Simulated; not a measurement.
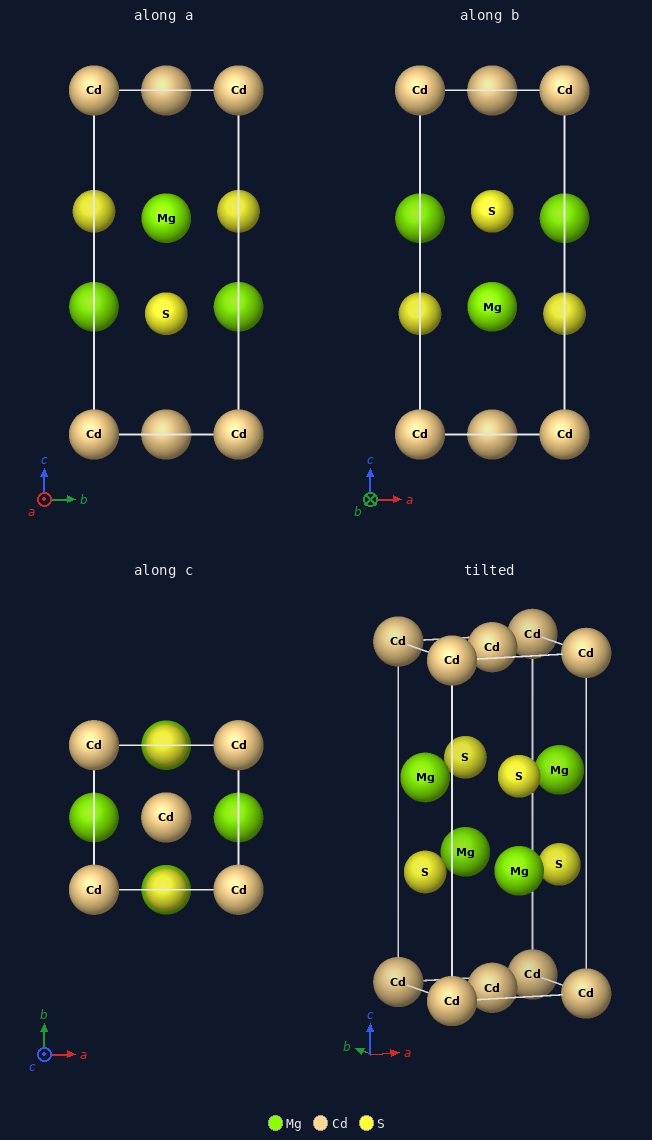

The crystal in a spheres-only representation, seen along the a axis, along the b axis, along the c axis and slightly off an axis. Thin lines show the conventional unit cell, with boundary atoms drawn in all their periodic places.

Lattice parameters: a = 3.8216 Å, b = 3.8216 Å, c = 9.0961 Å, α = 90.000°, β = 90.000°, γ = 90.000°.

Write the structure as a CIF in P1 with every atom of the cell, with free fractional coordinates to two decimals.

```cif
data_structure
_symmetry_space_group_name_H-M 'P 1'
_symmetry_Int_Tables_number 1
_cell_length_a 3.8216
_cell_length_b 3.8216
_cell_length_c 9.0961
_cell_angle_alpha 90.000
_cell_angle_beta 90.000
_cell_angle_gamma 90.000
_cell_volume 132.84
loop_
_atom_site_label
_atom_site_type_symbol
_atom_site_fract_x
_atom_site_fract_y
_atom_site_fract_z
_atom_site_occupancy
Mg1 Mg 0.00 0.50 0.63 1
Mg2 Mg 0.50 0.00 0.37 1
Cd1 Cd 0.50 0.50 0.00 1
Cd2 Cd 0.00 0.00 0.00 1
S1 S 0.00 0.50 0.35 1
S2 S 0.50 0.00 0.65 1
```

The cell started as a structure type filled with these elements by a generator (whether the compound takes this form wasn't checked). Earlier steps of the study, as a rule a relaxation of our own, may have changed the cell and positions, so they can lie some per cent off the listed ones. It went into a calculation with the program.

A run of the PBE single point behind this (12 atoms in its input) took 25 s on one thread of Arm Neoverse V2, with a peak memory of 0.65 GiB. Launch command: `dft run input.yaml --threads 1 --pin off --max-ram 2560MiB --backend cpu --events-out ev --progress --plain --runs-dir out`. The host was shared, so the time is rough. The program was a development build.
